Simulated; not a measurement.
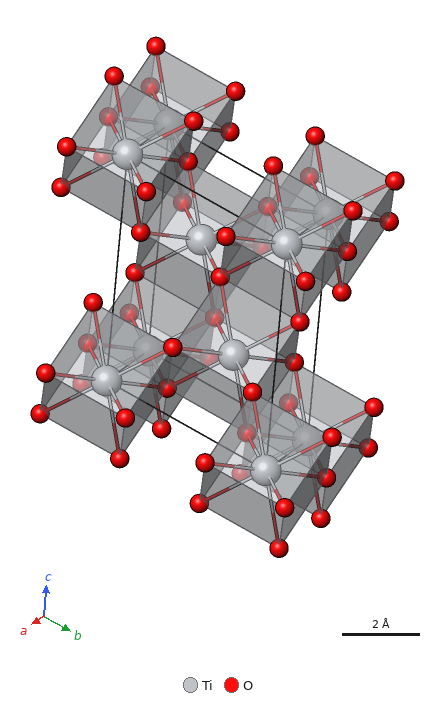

Figure 1. The structure (polyhedral view of the cell of the calculation, seen slightly off an axis; polyhedra are completed across the faces of the cell). An atom can appear more than once, as a periodic image.

TiO2: single-point calculation

The run: single-point calculation of TiO2 (Fm-3m, 9 atoms in the cell). Method and program: DFT PBE, scalar-relativistic, plane waves, PAW, no spin polarisation.

The structure derives from a Materials Project entry. It belongs to a series of runs on one base structure; here: band edges sought over the zone.

### Input file
```yaml
crystal:
  lattice:
    - [-2.4152284313, -2.4152284313, 0.0]
    - [0.0, 0.0, 4.8304568626]
    - [-2.4152284313, 4.8304568626, -2.4152284313]
  atoms:
    - { symbol: Ti, position: [0.0, 0.0, 0.0] }
    - { symbol: Ti, position: [0.3333333333, 0.3333333333, 0.6666666667] }
    - { symbol: Ti, position: [0.6666666667, 0.6666666667, 0.3333333333] }
    - { symbol: O, position: [0.5, 0.25, 1.0] }
    - { symbol: O, position: [0.8333333333, 0.5833333333, 0.6666666667] }
    - { symbol: O, position: [0.1666666667, 0.9166666667, 0.3333333333] }
    - { symbol: O, position: [0.5, 0.75, 0.0] }
    - { symbol: O, position: [0.8333333333, 0.0833333333, 0.6666666667] }
    - { symbol: O, position: [0.1666666667, 0.4166666667, 0.3333333333] }
basis:
  ecutwfc: 420
kpoints:
  mp_grid: { grid: [8, 8, 8] }
  band_path: { path: [VBM, CBM], npoints: 2 }
hamiltonian:
  xc: pbe
scf:
  occupations: { method: gaussian, width: 0.02 }
output:
  forces: true
  stress: true
  eigenvalues: true
checkpoint:
  read: start.run
  write: ck
  compress: false
  write_wavefunctions: false
  write_every: 100000
```

Hardware: 2 threads of Arm Neoverse V1, 24 GiB of memory available, shared host.

Command:
```bash
dft run input.yaml --threads 2 --pin off --max-ram 5120MiB --backend cpu --events-out ev --progress --plain --runs-dir out
```

### What the program printed
```
Engine: dft, aarch64-unknown-linux-gnu
Pseudopotentials: kind: paw
Pseudopotential: Ti, paw, valence charge 12, recommended cutoff 420 eV (normal), Ti.paw
Pseudopotential: O, paw, valence charge 6, recommended cutoff 420 eV (normal), O.paw
Functional definition: PBE
  parameter kappa = 0.804
  parameter beta = 0.06672455060314922
  exchange = pbe_x(kappa = kappa, mu = beta*pi^2/3)
  correlation = pbe_c(beta = beta)
Crystal: 9 atoms, lattice volume = 84.533 Å³
Basis set: ecut = 420 eV, 1625 PW (Γ), exchange–correlation on 48×72×80 points (8 copies of the dense FFT grid, shifted against one another)
Bands: 45, of which v1, the nominal top of the filled ones, is band 36 counted from 1 (35 counted from 0)
Symmetry: 24 space group operations
Space group: Fm-3m (ITA 225), of the structure as read, at distance tolerance 4.4e-5 Å
k-points: 95 of 512
Non-local potential: Ti, projectors of the file, l = 0: 3, l = 1: 2, l = 2: 3, l = 3: 1
Non-local potential: O, projectors of the file, l = 0: 2, l = 1: 2, l = 2: 1
PAW form: soft (Blöchl's): semilocal exchange-correlation on the pseudo side does not see the compensation charge
PAW one-centre angular grid: Ti, 590 points (default); XC on 64 Gauss nodes
PAW one-centre angular grid: O, 110 points (default); XC on 64 Gauss nodes
Initial density: read from a saved state, or passed on in memory by an earlier SCF of this step, an earlier step, the calling program or the single point that the run made first
Initial wavefunctions: pseudopotential atomic-orbital guess
Functional: x = pbe(κ = 0.804, μ = 0.2195149727645171), c = pbe(β = 0.06672455060314922)
iter 1 solved again at ethr=1.31e-8 eV; its pass at ethr=3.10e-3 eV (dr2=9.45e-6 eV) is discarded
SCF iter   1: F=—  HF=-10913.501080 eV  |F-HF|=—  |Δ(HF+E_count)|=         —  Δρ=3.73e-7  dr2=9.89e-11  ethr=1.31e-8  ⟨swp⟩=3.1  Hψ=27187  notcnv=0
eigensolver tolerance schedule: the retry pair's looser diagonalisation over-reported the residual by 95581.11 of it (diagonalisation noise at 0.68 of the residual, at the tolerance the schedule requests for it); recorded, not acted on — ethr = c·dr2/N_el stays at c = 1.0e-1
preconditioner: auto → Resta (q_TF=auto, 2.656 Å⁻¹)  ε∞=10.1  [insulator: Δε(μ)=1.123 eV  Ē_g=9.299 eV  σ=0.020 eV  W_gap=1.00  n_scr=34 (ndim 8)  ℏωp=28.0 eV  f_vac=0.027  D(μ)=0.00/eV (n_scr^D=0)  ε∞_Penn≈10.1]
SCF iter   2: F=-10913.501080 eV  HF=-10913.501080 eV  |F-HF|=2.55e-11  |Δ(HF+E_count)|=  8.55e-10  Δρ=2.08e-7  dr2=3.20e-11  ethr=1.00e-12  ⟨swp⟩=6.0  Hψ=14480  notcnv=0
SCF 1 converged in 2 iterations: F = -10913.501080 eV  dr2 = 3.20e-11
  greatest PAW one-centre occupation: 0.999 electrons in one spin orbital (limit 2), on the Ti atom at site 2 (counted from 0), in its partial waves of l = 0
NSCF: frozen V_eff on 46 k-points
NSCF: frozen V_eff on 46 k-points
NSCF: frozen V_eff on 46 k-points
NSCF: frozen V_eff on 45 k-points
NSCF: frozen V_eff on 14 k-points
NSCF: frozen V_eff on 23 k-points
NSCF: frozen V_eff on 17 k-points
NSCF: frozen V_eff on 16 k-points
NSCF: frozen V_eff on 15 k-points
NSCF: frozen V_eff on 4 k-points
NSCF: frozen V_eff on 3 k-points
NSCF: frozen V_eff on 10 k-points
NSCF: frozen V_eff on 4 k-points
NSCF: frozen V_eff on 3 k-points
NSCF: frozen V_eff on 10 k-points
NSCF: frozen V_eff on 4 k-points
NSCF: frozen V_eff on 3 k-points
NSCF: frozen V_eff on 10 k-points
NSCF: frozen V_eff on 7 k-points
NSCF: frozen V_eff on 3 k-points
NSCF: frozen V_eff on 3 k-points
SCF converged after 2 iterations
Free energy (F): -10913.501080 eV
Harris-Foulkes:  -10913.501080 eV  (|F-HF|=2.55e-11)
Internal energy: -10913.501080 eV  (E = F + TS)
E sigma→0 (E₀):  -10913.501080 eV
Fermi energy:    12.403851 eV
--- Per-component energies (eV) ---
  E_band       = -441.967796
  E_kinetic    = 1869.239847
  E_local      = -3932.538722  (includes V_loc(G=0)·N_el)
  E_nonlocal   = 296.078008
  E_hartree    = 1487.333246
  E_xc         = -740.328681
  E_vxc        = -937.947287  (∫ρ·V_xc dr)
  E_paw        = -4081.451960  (= ΣΔE_a)
  E_vpaw       = -711.480385  (= ΣTr[D̂ρ^β])
  E_aug_tail   = 0.014379  (compensation charges beyond the density's cutoff)
  E_ewald      = -5811.847196
  E_smearing   = -0.000000  (= −TS)
  E_closure    = 0.000000  (closes the sum)
  Σ components = -10913.501080   (vs F -10913.501080, Δ=0.00e0)
--- Forces (eV/Å), atoms counted from 1 ---
  atom   1  Ti     0.00000000     0.00000000     0.00000000
  atom   2  Ti     0.00000000     0.00000000     0.00000000
  atom   3  Ti     0.00000000     0.00000000    -0.00000000
  atom   4  O      0.00000000    -0.00000000     0.00001782
  atom   5  O      0.00000000     0.00000000     0.00001782
  atom   6  O      0.00000000    -0.00000000     0.00001782
  atom   7  O      0.00000000     0.00000000    -0.00001782
  atom   8  O      0.00000000     0.00000000    -0.00001782
  atom   9  O      0.00000000     0.00000000    -0.00001782
  max |Σ_I F_I| component: 2.08e-17 eV/Å
--- Stress (GPa, compression-positive) ---
       -0.081706       0.000736       0.000000
        0.000736      -0.081706       0.000000
        0.000000      -0.000000      -0.081339
  P = ⅓ Tr σ = -0.0816 GPa (-0.816 kbar)
--- Band table (eV; the first three rows and the last of 95) ---
  k-point 0: bands = ["-45.9191", "-45.8930", "-45.8930", "-22.1707", "-22.1707", "-22.1575", "-22.1575", "-22.0549", "-22.0549", "-22.0075", "-22.0075", "-22.0075", "-7.7229", "-5.8103", "-5.8103", "-5.6240", "-5.6240", "-4.0224", "5.6449", "5.6449", "5.9727", "5.9727", "5.9727", "7.1529", "7.1529", "7.7402", "7.7402", "8.6394", "8.6394", "10.0550", "10.0550", "10.9752", "10.9752", "10.9871", "10.9871", "10.9871", "12.9655", "12.9655", "13.5388", "13.5388", "13.8541", "13.8541", "15.1305", "15.1305", "15.3384"]
  k-point 1: bands = ["-45.9182", "-45.8951", "-45.8919", "-22.2022", "-22.1731", "-22.1367", "-22.1322", "-22.0637", "-22.0453", "-22.0177", "-22.0099", "-22.0083", "-7.6685", "-6.0323", "-5.7182", "-5.6572", "-5.4850", "-4.0868", "5.3517", "5.8837", "5.9974", "6.0245", "6.1044", "7.0831", "7.4307", "7.5448", "8.0058", "8.1438", "9.0928", "9.9198", "9.9624", "10.6302", "10.7834", "10.7869", "10.9888", "11.4045", "13.0274", "13.1154", "13.3905", "13.6716", "13.7710", "13.9327", "14.9169", "15.3188", "15.3737"]
  k-point 2: bands = ["-45.9155", "-45.8982", "-45.8914", "-22.2277", "-22.1733", "-22.1051", "-22.1034", "-22.0709", "-22.0457", "-22.0359", "-22.0173", "-22.0106", "-7.5112", "-6.3152", "-5.7760", "-5.5665", "-5.2969", "-4.2640", "5.0776", "6.0496", "6.0608", "6.1780", "6.4800", "7.1555", "7.4123", "7.6462", "7.8834", "8.3455", "9.3034", "9.4614", "9.8682", "10.2936", "10.3190", "10.6664", "10.9871", "11.6804", "13.1439", "13.2892", "13.4186", "13.7006", "13.7219", "13.9834", "14.7371", "15.4813", "15.5082"]
  k-point 94: bands = ["-45.8965", "-45.8965", "-45.8913", "-22.2246", "-22.2246", "-22.1642", "-22.1642", "-22.0781", "-22.0682", "-22.0682", "-22.0428", "-22.0428", "-6.0571", "-6.0571", "-5.6737", "-5.6737", "-5.5439", "-5.5439", "5.7671", "6.0619", "6.4884", "6.4884", "7.1251", "7.1251", "7.8513", "7.8513", "8.5614", "8.5614", "9.0889", "9.0889", "9.5054", "9.5054", "9.8845", "9.8845", "9.9110", "11.6070", "13.4667", "13.4667", "13.4728", "13.4728", "13.6721", "14.0018", "14.6832", "14.6832", "15.0126"]
```

### Results in brief

```json
{"quantity": "outcome", "value": "converged"}
{"quantity": "space group (tolerance 0.01 Å)", "value": "Fm-3m (225)"}
{"quantity": "electrons treated", "value": "72"}
{"quantity": "free energy", "value": "−10913.5011 eV"}
{"quantity": "Fermi energy", "value": "12.404 eV"}
{"quantity": "gap on the k-point mesh", "value": "1.12 eV"}
{"quantity": "gap on the band path", "value": "1.12 eV"}
{"quantity": "pressure", "value": "−0.08 GPa"}
{"quantity": "largest force (length of the vector)", "value": "under 0.001 eV/Å"}
{"quantity": "wall time", "value": "22 s (CPU time 43 s)"}
{"quantity": "peak memory", "value": "0.53 GiB"}
```
